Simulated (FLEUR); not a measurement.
**Anisotropy and exchange couplings of CrSbO4 monolayer with FLEUR**

Wanted: anisotropy and exchange couplings for CrSbO4 monolayer, with the cost of each step.

Calculated with FLEUR MaX-R8.1; LDA (VWN) with U = 3.5 eV on Cr d; all-electron FLAPW film, Dirac cores, scalar-relativistic bands.

## (1) The starting structure

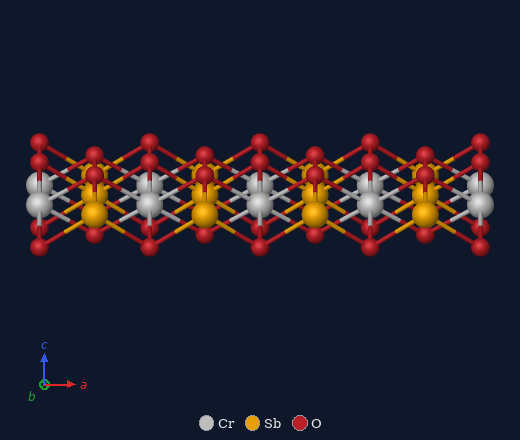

Start, viewed nearly edge on; chromium light grey, antimony orange, oxygen red. 4×2×1 cells are drawn. Some periodic images of atoms are drawn too.

The cell holds 6 atoms: 1 Cr, 1 Sb and 4 O. Its edges and angles: a = 3.121 Å, b = 5.345 Å, c = 17.040 Å, α = 90.0°, β = 90.0°, γ = 90.0°. It derives from CrSbO4. One layer cut from the bulk crystal, unrelaxed. Vacuum lies along c.

Coordinates:

```xyz
6
Lattice="3.1212 0.0000 0.0000 0.0000 5.3451 0.0000 0.0000 0.0000 17.0402" Properties=species:S:1:pos:R:3
Cr    0.0000    2.6725    8.5201
Sb    1.5606    0.0000    8.5201
O     0.0000    0.8713    7.5000
O     1.5606    3.5924    7.5825
O     0.0000    4.4738    9.5402
O     1.5606    1.7526    9.4578
```

## (2) Reference state

The force theorems are single passes in this state's potential, so it has to be converged first. A Hubbard U acts on the open shell, since semilocal functionals spread its electrons too much.

No symmetry is used, so that later steps may turn the spins freely; k and −k are joined. FLEUR takes the sheet as a true film: the images along c are dropped, heights are typed in bohr, and the vacuum on both sides is semi-infinite. inpgen writes inp.xml from crystal.txt; cutoffs, mixing, functional, smearing and local orbitals are then set in the file. The k list scf (kpts.xml, not shown) is a Γ-centred 6×6×1 mesh; where the ranks do not divide the number of points, some are split in two of half the weight.

inp.xml reads:

```
<?xml version="1.0" encoding="UTF-8" standalone="no"?>
<fleurInput fleurInputVersion="0.39">
   <comment>
      CrSbO4
   </comment>
   <calculationSetup>
      <cutoffs Kmax="4.4" Gmax="13.2" GmaxXC="13.2" numbands="0"/>
      <scfLoop itmax="130" minDistance="0.0001" maxIterBroyd="15" imix="Anderson" alpha="0.03" precondParam="0.0" spinf="2.0" sdNocoIR="T"/>
      <coreElectrons ctail="F" frcor="F" kcrel="0" coretail_lmax="0"/>
      <xcFunctional name="vwn" relativisticCorrections="F"/>
      <magnetism jspins="2" l_noco="F" l_ss="F">
         <qss>0.0 0.0 0.0</qss>
         <mtNocoParams l_mperp="F" l_mtNocoPot="F" l_relaxSQA="F" mag_mixing_scheme="0" mix_RelaxWeightOffD="1.0" l_constrained="F" mix_constr="1.0"/>
         <sourceFreeMag l_sourceFree="F" l_scaleMag="F" mag_scale="1.0"/>
      </magnetism>
      <soc l_soc="F" theta="0.0" phi="0.0" spav="F"/>
      <expertModes spex="0" secvar="F"/>
      <geometryOptimization l_f="F" forcealpha="1.0" forcemix="BFGS" epsdisp="0.00001" epsforce="0.00001"/>
      <ldaU l_linMix="F" mixParam="0.05" spinf="1.0"/>
   </calculationSetup>
   <cell>
      <bzIntegration valenceElectrons="53.0" mode="hist" fermiSmearingEnergy="0.00183747">
         <kPointListSelection listName="scf"/>
         <xi:include xmlns:xi="http://www.w3.org/2001/XInclude" href="kpts.xml"> </xi:include>
      </bzIntegration>
      <xi:include xmlns:xi="http://www.w3.org/2001/XInclude" href="sym.xml"> </xi:include>
      <filmLattice scale="1.0" dVac="7.24" dTilda="9.74">
         <bravaisMatrixFilm>
            <row-1>    5.8982207390060184     0.0000000000000000</row-1>
            <row-2>    0.0000000000000000    10.1007146373634722</row-2>
         </bravaisMatrixFilm>
         <vacuumEnergyParameters vacuum="1" spinUp="-.25" spinDown="-.25"/>
         <vacuumEnergyParameters vacuum="2" spinUp="-.25" spinDown="-.25"/>
      </filmLattice>
   </cell>
   <atomSpecies>
      <species name="Chromium (3.000" element="Cr" atomicNumber="24">
         <mtSphere radius="2.37" gridPoints="783" logIncrement="0.015"/>
         <atomicCutoffs lmax="8" lnonsphr="6"/>
         <electronConfig flipSpins="F">
            <coreConfig>(1s1/2) (2s1/2) (2p1/2) (2p3/2)</coreConfig>
            <valenceConfig>(3s1/2) (3p1/2) (3p3/2) (4s1/2) (3d3/2) (3d5/2)</valenceConfig>
            <stateOccupation state="(4s1/2)" spinUp="0.5" spinDown="0.5"/>
            <stateOccupation state="(3d3/2)" spinUp="1.0" spinDown="1.0"/>
            <stateOccupation state="(3d5/2)" spinUp="3.0" spinDown="0.0"/>
         </electronConfig>
         <energyParameters s="4" p="4" d="3" f="4"/>
         <ldaU l="2" U="3.5" J="0.0" l_amf="F"/>
         <lo type="SCLO" l="0" n="3" eDeriv="0"/>
         <lo type="SCLO" l="1" n="3" eDeriv="0"/>
      </species>
      <species name="Antimony (Sb)" element="Sb" atomicNumber="51">
         <mtSphere radius="2.28" gridPoints="753" logIncrement="0.017"/>
         <atomicCutoffs lmax="8" lnonsphr="6"/>
         <electronConfig flipSpins="F">
            <coreConfig>(1s1/2) (2s1/2) (2p1/2) (2p3/2) (3s1/2) (3p1/2) (3p3/2) (4s1/2) (3d3/2) (3d5/2) (4p1/2) (4p3/2)</coreConfig>
            <valenceConfig>(5s1/2) (4d3/2) (4d5/2) (5p1/2) (5p3/2)</valenceConfig>
            <stateOccupation state="(5p1/2)" spinUp="0.500000" spinDown="0.500000"/>
            <stateOccupation state="(5p3/2)" spinUp="1.000000" spinDown="1.000000"/>
         </electronConfig>
         <energyParameters s="5" p="5" d="5" f="4"/>
         <lo type="SCLO" l="2" n="4" eDeriv="0"/>
      </species>
      <species name="Oxygen (O)" element="O" atomicNumber="8">
         <mtSphere radius="1.29" gridPoints="427" logIncrement="0.024"/>
         <atomicCutoffs lmax="6" lnonsphr="4"/>
         <electronConfig flipSpins="F">
            <coreConfig>(1s1/2)</coreConfig>
            <valenceConfig>(2s1/2) (2p1/2) (2p3/2)</valenceConfig>
            <stateOccupation state="(2p1/2)" spinUp="0.666667" spinDown="0.666667"/>
            <stateOccupation state="(2p3/2)" spinUp="1.333333" spinDown="1.333333"/>
         </electronConfig>
         <energyParameters s="2" p="2" d="3" f="4"/>
      </species>
   </atomSpecies>
   <atomGroups>
      <atomGroup species="Chromium (3.000">
         <filmPos label="                   1">.0000000000 1.000/2.000 .0000000000</filmPos>
         <force calculate="T" relaxXYZ="TTT"/>
         <nocoParams  alpha="0.0" beta="0.0"/>
      </atomGroup>
      <atomGroup species="Antimony (Sb)">
         <filmPos label="                   2">1.000/2.000 .0000000000 .0000000000</filmPos>
         <force calculate="T" relaxXYZ="TTT"/>
         <nocoParams  alpha="0.0" beta="0.0"/>
      </atomGroup>
      <atomGroup species="Oxygen (O)">
         <filmPos label="                   3">.0000000000 .1630060000 -1.9277364672</filmPos>
         <force calculate="T" relaxXYZ="TTT"/>
         <nocoParams  alpha="0.0" beta="0.0"/>
      </atomGroup>
      <atomGroup species="Oxygen (O)">
         <filmPos label="                   4">1.000/2.000 -.3279000000 -1.7719139204</filmPos>
         <force calculate="T" relaxXYZ="TTT"/>
         <nocoParams  alpha="0.0" beta="0.0"/>
      </atomGroup>
      <atomGroup species="Oxygen (O)">
         <filmPos label="                   5">.0000000000 -.1630060000 1.9277364672</filmPos>
         <force calculate="T" relaxXYZ="TTT"/>
         <nocoParams  alpha="0.0" beta="0.0"/>
      </atomGroup>
      <atomGroup species="Oxygen (O)">
         <filmPos label="                   6">1.000/2.000 .3279000000 1.7719139204</filmPos>
         <force calculate="T" relaxXYZ="TTT"/>
         <nocoParams  alpha="0.0" beta="0.0"/>
      </atomGroup>
   </atomGroups>
   <output dos="F" band="F" slice="F">
      <bandDOS minEnergy="-.5*Htr" maxEnergy="0.5*Htr" sigma="0.015" storeEVData="T"/>
      <plotting iplot="0" polar="F">
         <plot TwoD="T" vec1="  1.0  0.0  0.0" vec2="  0.0  1.0  0.0" vec3="  0.0  0.0  1.0" zero="  0.0  0.0 -0.5" file="plot"/>
      </plotting>
      <moessbauerParams electricFieldGradient="F" isomerShift="F" coreHyperfine="F" valenceHyperfine="F"/>
   </output>
</fleurInput>
```

crystal.txt reads:

```
CrSbO4
&input film=T cartesian=F /
3.12120400000  0.00000000000  0.00000000000
0.00000000000  5.34506800000  0.00000000000
0.00000000000  0.00000000000  1.00000000000
1.8897261246
1.0 1.0 1.0

6
24 0.00000000000  0.50000000000  0.00000000000 : 3.000
51 0.50000000000  0.00000000000  0.00000000000
8 0.00000000000  0.16300600000  -1.92773646718
8 0.50000000000  0.67210000000  -1.77191392037
8 0.00000000000  0.83699400000  1.92773646718
8 0.50000000000  0.32790000000  1.77191392037

&kpt div1=6 div2=6 div3=1 gamma=T /
```

Command:

```sh
$ OMP_NUM_THREADS=1 inpgen -f crystal.txt -nosym -noco > inpgen.log  # inp.xml is then edited as shown
$ OMP_NUM_THREADS=1 mpirun -n 4 fleur_MPI > fleur.log
```

Log:

```text
Welcome to FLEUR        (www.flapw.de)
      MaX-Release 8.1          (www.max-centre.eu)

 ========== k-point set info ==========
 Selected k-point list: scf
 k-point list type: mesh
 0 x 0 x 0
 Number of k points: 20

 ------------Calculation Setup---------------------------
 Number of MPI-tasks      :            4
 Number of PE/node        :            4
 Number of OMP-threads    :            1
 k-points in parallel     :            4
 pe's per k-point         :            1
 No of k-point loops      :            5
 Eigenvalue solver        :       lapack
 Number of basis functions:          916
 Approximate size of matrices (H+S) per k-point:         0.025 GB
 --------------------------------------------------------
 no density matrix found ... skipping LDA+U
 Complex matrix made real
 Complex matrix made real
 Reset of history
 Iteration:     1   Distance:      46.69214471 me/bohr^3
 Iteration:     2   Distance:      40.81584420 me/bohr^3
 Iteration:     3   Distance:      33.30320058 me/bohr^3
 Iteration:     4   Distance:      30.06634509 me/bohr^3
 Iteration:     5   Distance:      30.22153071 me/bohr^3
 Iteration:     6   Distance:      16.97585497 me/bohr^3
 Invalid elements in DFT+U matrix after mixing:
 Reset of history
 Iteration:     7   Distance:      15.74710398 me/bohr^3
 Iteration:     8   Distance:       8.21063679 me/bohr^3
 Iteration:     9   Distance:       7.55779631 me/bohr^3
 Iteration:    10   Distance:       4.12417642 me/bohr^3
[... 13 iterations left out ...]
 Iteration:    24   Distance:       0.00638567 me/bohr^3
 Iteration:    25   Distance:       0.00288873 me/bohr^3
 Iteration:    26   Distance:       0.00339365 me/bohr^3
 Iteration:    27   Distance:       0.00261606 me/bohr^3
 Iteration:    28   Distance:       0.00192377 me/bohr^3
 Iteration:    29   Distance:       0.00079532 me/bohr^3
 Iteration:    30   Distance:       0.00027154 me/bohr^3
 Iteration:    31   Distance:       0.00026237 me/bohr^3
 Iteration:    32   Distance:       0.00015616 me/bohr^3
 Iteration:    33   Distance:       0.00002239 me/bohr^3

 ********************************************************************
 Run finished successfully
 Stop message:
   all done
 ********************************************************************

--- out.xml (last complete iteration) ---
<iteration numberForCurrentRun="   33" overallNumber="   33">
         [... left out ...]
         <bandgap value="1.8255495331" units="eV"/>
         <sumValenceSingleParticleEnergies value="-48.7266728256" units="Htr"/>
         <FermiEnergy value="-0.2979343634" units="Htr"/>
         <valenceDensity>
            <mtCharges spin="1">
               <mtCharge atomType="1" total="7.8031757" s="1.1470274" p="3.1901783" d="3.3932056" f="0.0530214"/>
               <mtCharge atomType="2" total="6.0916312" s="0.4688186" p="0.4698722" d="5.0720004" f="0.0640818"/>
               <mtCharge atomType="3" total="2.0123149" s="0.6401004" p="1.3692744" d="0.0027166" f="0.0001962"/>
               <mtCharge atomType="4" total="2.0001506" s="0.6363368" p="1.3606603" d="0.0028536" f="0.0002626"/>
               <mtCharge atomType="5" total="2.0123151" s="0.6401004" p="1.3692745" d="0.0027166" f="0.0001962"/>
               <mtCharge atomType="6" total="2.0001508" s="0.6363368" p="1.3606605" d="0.0028536" f="0.0002626"/>
            </mtCharges>
            <mtCharges spin="2">
               <mtCharge atomType="1" total="4.8707911" s="1.1257774" p="3.1708854" d="0.5014239" f="0.0518890"/>
               <mtCharge atomType="2" total="6.0604739" s="0.4467421" p="0.4607674" d="5.0722714" f="0.0639088"/>
               <mtCharge atomType="3" total="2.0230058" s="0.6398057" p="1.3807147" d="0.0023259" f="0.0001389"/>
               <mtCharge atomType="4" total="2.0340490" s="0.6371863" p="1.3946347" d="0.0020629" f="0.0001441"/>
               <mtCharge atomType="5" total="2.0230060" s="0.6398057" p="1.3807148" d="0.0023259" f="0.0001389"/>
               <mtCharge atomType="6" total="2.0340491" s="0.6371863" p="1.3946348" d="0.0020629" f="0.0001441"/>
            </mtCharges>
            <spinDependentCharge spin="1" total="28.0000015" interstitial="5.7744432" mtSpheres="21.9197383" vacuum1="0.1529100" vacuum2="0.1529100"/>
            <spinDependentCharge spin="2" total="25.0000015" interstitial="5.6520602" mtSpheres="19.0453749" vacuum1="0.1512832" vacuum2="0.1512832"/>
            <totalCharge value="53.0000029890"/>
         </valenceDensity>
         [... left out ...]
         <allElectronCharges>
            <spinDependentCharge spin="1" total="55.0000015" interstitial="5.7766015" mtSpheres="48.9175801" vacuum1="0.1529100" vacuum2="0.1529100"/>
            <spinDependentCharge spin="2" total="52.0000015" interstitial="5.6542162" mtSpheres="46.0432189" vacuum1="0.1512832" vacuum2="0.1512832"/>
            <totalCharge value="107.0000030097"/>
         </allElectronCharges>
         <magneticMomentsInMTSpheres units="muBohr">
            <globalMagMoment atomType="1" vec="0.00000   0.00000   2.93238"/>
            <localMagMoment atomType="1" vec="0.00000   0.00000   2.93238"/>
            <globalMagMoment atomType="2" vec="0.00000   0.00000   0.03116"/>
            <localMagMoment atomType="2" vec="0.00000   0.00000   0.03116"/>
            <globalMagMoment atomType="3" vec="0.00000   0.00000  -0.01069"/>
            <localMagMoment atomType="3" vec="0.00000   0.00000  -0.01069"/>
            <globalMagMoment atomType="4" vec="0.00000   0.00000  -0.03390"/>
            <localMagMoment atomType="4" vec="0.00000   0.00000  -0.03390"/>
            <globalMagMoment atomType="5" vec="0.00000   0.00000  -0.01069"/>
            <localMagMoment atomType="5" vec="0.00000   0.00000  -0.01069"/>
            <globalMagMoment atomType="6" vec="0.00000   0.00000  -0.03390"/>
            <localMagMoment atomType="6" vec="0.00000   0.00000  -0.03390"/>
         </magneticMomentsInMTSpheres>
         <moessbauerParams unitsHFF="kG" unitsIS="e/bohr^3" unitsEFG="Htr/bohr^2">
         </moessbauerParams>
         <totalEnergy value="    -7826.2118361989" units="Htr">
            <sumOfEigenvalues value="    -4737.1551281843">
               <coreElectrons value="-4688.4284553586"/>
               <valenceElectrons value="-48.7266728256"/>
            </sumOfEigenvalues>
            <densityCoulombPotentialIntegral value="-12605.0475388374"/>
            <densityEffectivePotentialIntegral value="-12928.5956033310"/>
            <chargeDenXCDenIntegral value="-244.2682276177"/>
            <FockExchangeEnergyValence value="0.0000000000"/>
            <FockExchangeEnergyCore value="0.0000000000"/>
            <atomTypeDependentContributions atomType="1">
               <electronNucleiInteractionDifferentMTs value="1247.6981197466"/>
               <MadelungTerm value="-3.4418203614"/>
            </atomTypeDependentContributions>
            <atomTypeDependentContributions atomType="2">
               <electronNucleiInteractionDifferentMTs value="7844.7654281727"/>
               <MadelungTerm value="-20.0936371950"/>
            </atomTypeDependentContributions>
            <atomTypeDependentContributions atomType="3">
               <electronNucleiInteractionDifferentMTs value="84.5895055188"/>
               <MadelungTerm value="-4.1384656772"/>
            </atomTypeDependentContributions>
            <atomTypeDependentContributions atomType="4">
               <electronNucleiInteractionDifferentMTs value="84.5772766427"/>
               <MadelungTerm value="-4.2171443382"/>
            </atomTypeDependentContributions>
            <atomTypeDependentContributions atomType="5">
               <electronNucleiInteractionDifferentMTs value="84.5895051823"/>
               <MadelungTerm value="-4.1384656156"/>
            </atomTypeDependentContributions>
            <atomTypeDependentContributions atomType="6">
               <electronNucleiInteractionDifferentMTs value="84.5772762974"/>
               <MadelungTerm value="-4.2171442851"/>
            </atomTypeDependentContributions>
            <dftUCorrection value="-0.1834747235"/>
            <tkbTimesEntropy value="0.0000000000"/>
            <freeEnergy value="-7826.2118361989"/>
            <extrapolationTo0K value="-7826.2118361989"/>
         </totalEnergy>
         <ldaUDensityMatrix>
            <densityMatrixFor spin="1" atomType="1" uIndex="1" l="2" U="3.50000000" J="0.00000000">
               (+0.64868,+0.00000) (+0.00000,-0.00214) (+0.01004,+0.00000) (+0.00000,-0.30964) (+0.02315,+0.00000)
               (+0.00000,+0.00214) (+0.58284,+0.00000) (+0.00000,-0.01992) (-0.02485,+0.00000) (+0.00000,+0.30964)
               (+0.01004,+0.00000) (+0.00000,+0.01992) (+0.93017,+0.00000) (+0.00000,+0.01992) (+0.01004,+0.00000)
               (+0.00000,+0.30964) (-0.02485,+0.00000) (+0.00000,-0.01992) (+0.58284,+0.00000) (+0.00000,+0.00214)
               (+0.02315,+0.00000) (+0.00000,-0.30964) (+0.01004,+0.00000) (+0.00000,-0.00214) (+0.64868,+0.00000)
            </densityMatrixFor>
            <densityMatrixFor spin="2" atomType="1" uIndex="1" l="2" U="3.50000000" J="0.00000000">
               (+0.11874,+0.00000) (+0.00000,-0.00738) (-0.00587,+0.00000) (+0.00000,+0.07661) (-0.00995,+0.00000)
               (+0.00000,+0.00738) (+0.11188,+0.00000) (+0.00000,-0.00038) (+0.00413,+0.00000) (+0.00000,-0.07661)
               (-0.00587,+0.00000) (+0.00000,+0.00038) (+0.04019,+0.00000) (+0.00000,+0.00038) (-0.00587,+0.00000)
               (+0.00000,-0.07661) (+0.00413,+0.00000) (+0.00000,-0.00038) (+0.11188,+0.00000) (+0.00000,+0.00738)
               (-0.00995,+0.00000) (+0.00000,+0.07661) (-0.00587,+0.00000) (+0.00000,-0.00738) (+0.11874,+0.00000)
            </densityMatrixFor>
         </ldaUDensityMatrix>
         <ldaUDensityMatrixConvergence>
            <distance spin="1" distance="0.000003"/>
            <distance spin="2" distance="0.000001"/>
         </ldaUDensityMatrixConvergence>
         <densityConvergence units="me/bohr^3">
            <chargeDensity spin="1" distance="0.0000142320"/>
            <chargeDensity spin="2" distance="0.0000130784"/>
            <overallChargeDensity distance="0.0000223881"/>
            <spinDensity distance="0.0000156833"/>
         </densityConvergence>
      </iteration>
```

It took 2.7 min on 4 MPI ranks of Intel Xeon 6975P-C (Granite Rapids), shared host; peak memory 1.6 GiB; 11 min of CPU time.

Spin moment in the muffin-tin sphere by atom:

| atom | spin moment in the muffin-tin sphere (μB) |
| --- | --- |
| Cr1 | 2.93 |
| Sb2 | 0.03 |
| O3 | -0.01 |
| O4 | -0.03 |
| O5 | -0.01 |
| O6 | -0.03 |

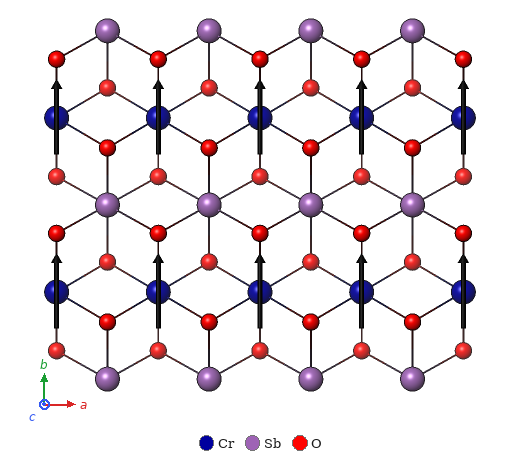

Spin moment in the muffin-tin sphere as arrows, the longest 2.93 μB. Up and down stand for the sign. Arrows give size and sign along the axis of quantisation, drawn up and down the page. 4×2×1 cells are drawn. Some periodic images of atoms are drawn too.

Read from the output:

```yaml
free_energy: -212962.0731 eV
program_s_band_gap_on_this_mesh_in_a_metal_only_a_level_spacing: 1.826 eV
magnetization: 3 μB
final_state: ferromagnetic
```

After 33 cycles the largest moment stands at 2.93 μB.

(Continued in part 2 of 2.)

[Logs and program files are shortened in this print: banners, set-up blocks, solver, clock and traceback lines can be left out without a mark of their own.]

[Logs are printed without paths, hosts, clocks, repeated set-up lines and the standing remarks that a program may print on its own settings, such as how far it seeks lower states.]

[Hosts, paths, dates, database ids (printed as entryN), source tags and the programs' standing remarks are cut or masked in the printed files.]

[Where a cell is said to come from a database of computed structures, the database is the Materials Project.]
